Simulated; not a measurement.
**Field-gradient calculation, with input and output: Ti$_{2}$FeS$_{4}$ (part 1 of 4)**

- system: Ti$_{2}$FeS$_{4}$ (C2/m, 7 atoms in the cell)
- method: DFT, PBE+U, plane-wave PAW, default files, scalar-relativistic, frozen cores, Ueff = 4 eV on Fe d, spin-polarised

It belongs to a series of runs on one base structure; here: Hubbard U on the d shell, antiparallel start moments at the relaxed positions. Figures and captions count atoms from 1; the log counts them from 0 in places.

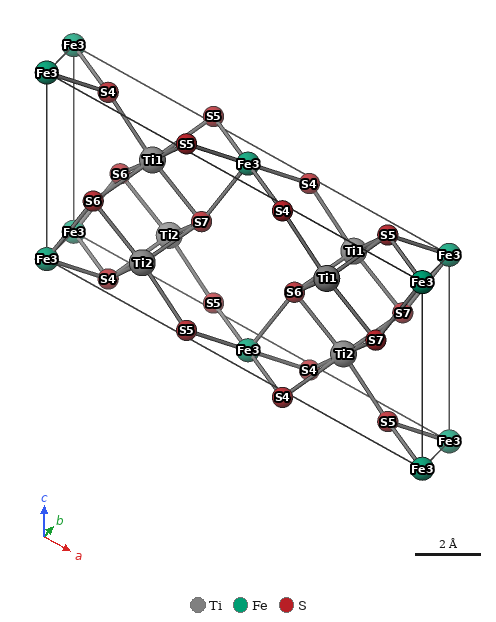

*The input geometry (ball-and-stick view of the cell 2 times as large as that of the calculation, set on its symmetry axes, seen slightly off an axis; atoms are numbered from 1 in the order of the input).*

**Input file**
```yaml
crystal:
  lattice:
    - [6.669792183, -1.7185, 0.0]
    - [6.669792183, 1.7185, 0.0]
    - [-2.6473110744, 0.0, 5.3319745944]
  atoms:
    - { symbol: Ti, position: [0.7456831595, 0.7456831595, 0.7338533351], spin: -1.0 }
    - { symbol: Ti, position: [0.2543168405, 0.2543168405, 0.2661466649], spin: 1.0 }
    - { symbol: Fe, position: [0.0, 0.0, 0.0], spin: 4.0 }
    - { symbol: S, position: [0.6277414598, 0.6277414598, 0.9639220493] }
    - { symbol: S, position: [0.3722585402, 0.3722585402, 0.0360779507] }
    - { symbol: S, position: [0.1237325645, 0.1237325645, 0.449763581] }
    - { symbol: S, position: [0.8762674355, 0.8762674355, 0.550236419] }
magnetization:
  spin_polarized: true
kpoints:
  mp_grid: { grid: [14, 14, 9] }
scf:
  occupations: { method: fermi_dirac, width: 0.05 }
hamiltonian:
  xc: pbe
  pseudopotentials: { kind: paw, frozen_core: stored }
  hubbard: [{ species: Fe, l: d, u_eff: 4.0 }]
output:
  forces: true
  stress: true
  populations: true
  efg: { quadrupole_moments_barn: { Ti: 0.247, Fe: 0.16, S: -0.0694 } }
  write_density: true
  write_potential: true
  elf: true
  volumetric_format: npy
```

Command:
```bash
dft run input.yaml --threads 4 --pin off --max-ram 8192MiB --backend cpu --events-out ev --progress --plain --runs-dir out
```

**What the program printed**
```
basis.fft_grid_basis auto: the FFT boxes are laid along the combinations [[1, -1, 0], [0, 1, 0], [0, 0, 1]] of the cell's own vectors, 3.437, 6.888 and 5.953 Å long. The dense box has 24×48×40 points. Along the cell's own vectors, as sized, it would have 48×48×40, 2.00 times as many. Of the 2 symmetry operations that the crystal satisfies within crystal.symmetry.tolerance (time reversal apart; of a slab, those that keep its plane) the dense box along the cell's own vectors carries 2, and the one as laid loses 1 of those. basis.fft_grid_basis: typed keeps the cell's own vectors: state it where this run's energies or levels are differenced outside the engine with another run's, or held beside a run that keeps those vectors. Those combinations have planes normal to reciprocal vector 3, as the cell's own vectors have. Each planar average written beside output.write_density, output.write_potential has a row for each plane of the box: 40. The volumetric files lie along those combinations, not along the cell's own vectors: a cube or XSF file states them, and fields.json those of NumPy files.
Ti: projections on atomic orbitals take those of the free atom [Ne] 3s2 3p6 3d2 4s2, of charge +0.00 (hamiltonian.pseudopotentials.projection_atoms); the dataset's partial waves leave at most 4.1e-7 of an orbital's norm unspanned inside its sphere
Fe: projections on atomic orbitals take those of the free atom [Ne] 3s2 3p6 3d6 4s2, of charge +0.00 (hamiltonian.pseudopotentials.projection_atoms); the dataset's partial waves leave at most 1.1e-6 of an orbital's norm unspanned inside its sphere
S: projections on atomic orbitals take those of the free atom [Ne] 3s2 3p4, of charge +0.00 (hamiltonian.pseudopotentials.projection_atoms); the dataset's partial waves leave at most 1.6e-7 of an orbital's norm unspanned inside its sphere
Engine: dft, x86_64-unknown-linux-gnu
Pseudopotentials: kind: paw
Pseudopotential: Ti, paw, valence charge 12, recommended cutoff 420 eV (normal), Ti.paw
Pseudopotential: Fe, paw, valence charge 16, recommended cutoff 420 eV (normal), Fe.paw
Pseudopotential: S, paw, valence charge 6, recommended cutoff 420 eV (normal), S.paw
Functional definition: PBE
  parameter kappa = 0.804
  parameter beta = 0.06672455060314922
  exchange = pbe_x(kappa = kappa, mu = beta*pi^2/3)
  correlation = pbe_c(beta = beta)
Crystal: 7 atoms, lattice volume = 122.231 Å³
Basis set: ecut = 420 eV, 2359 PW (Γ), FFT grids on a1−a2, a2, a3, exchange–correlation on 48×96×80 points (8 copies of the dense FFT grid, shifted against one another)
Bands: 42, of which v1, the nominal top of the filled ones, is band 32 counted from 1 (31 counted from 0)
Symmetry: 2 space group operations
Space group: Cm (ITA 8), of the structure as read, at distance tolerance 5.0e-5 Å
Magnetic group: BNS 8.32 (UNI 39), of the structure as read, at distance tolerance 5.0e-5 Å
k-points: 477 of 1764 (time reversal used)
Non-local potential: Ti, projectors of the file, l = 0: 3, l = 1: 2, l = 2: 3, l = 3: 1
Non-local potential: Fe, projectors of the file, l = 0: 3, l = 1: 2, l = 2: 3, l = 3: 1
Non-local potential: S, projectors of the file, l = 0: 2, l = 1: 2, l = 2: 2
PAW form: soft (Blöchl's): semilocal exchange-correlation on the pseudo side does not see the compensation charge
PAW one-centre angular grid: Ti, 590 points (default); XC on 64 Gauss nodes
PAW one-centre angular grid: Fe, 590 points (default); XC on 64 Gauss nodes
PAW one-centre angular grid: S, 110 points (default); XC on 64 Gauss nodes
Initial density: superposition of atomic densities (chi_scale 0.1, normalization cell, long waves kept (reshape's long-wave potential 0.09 eV rms))
Starting moments: Σ|m| = 6 μB on 3 of 7 sites
Initial wavefunctions: pseudopotential atomic-orbital guess
Functional: x = pbe(κ = 0.804, μ = 0.2195149727645171), c = pbe(β = 0.06672455060314922)
```

Run time: the run behind this (7 atoms in its input) took 12 min of wall time on 4 threads of Intel Xeon Platinum 8488C (Sapphire Rapids), with a peak memory of 6.7 GiB. The host was shared with other jobs. The program was a development build.
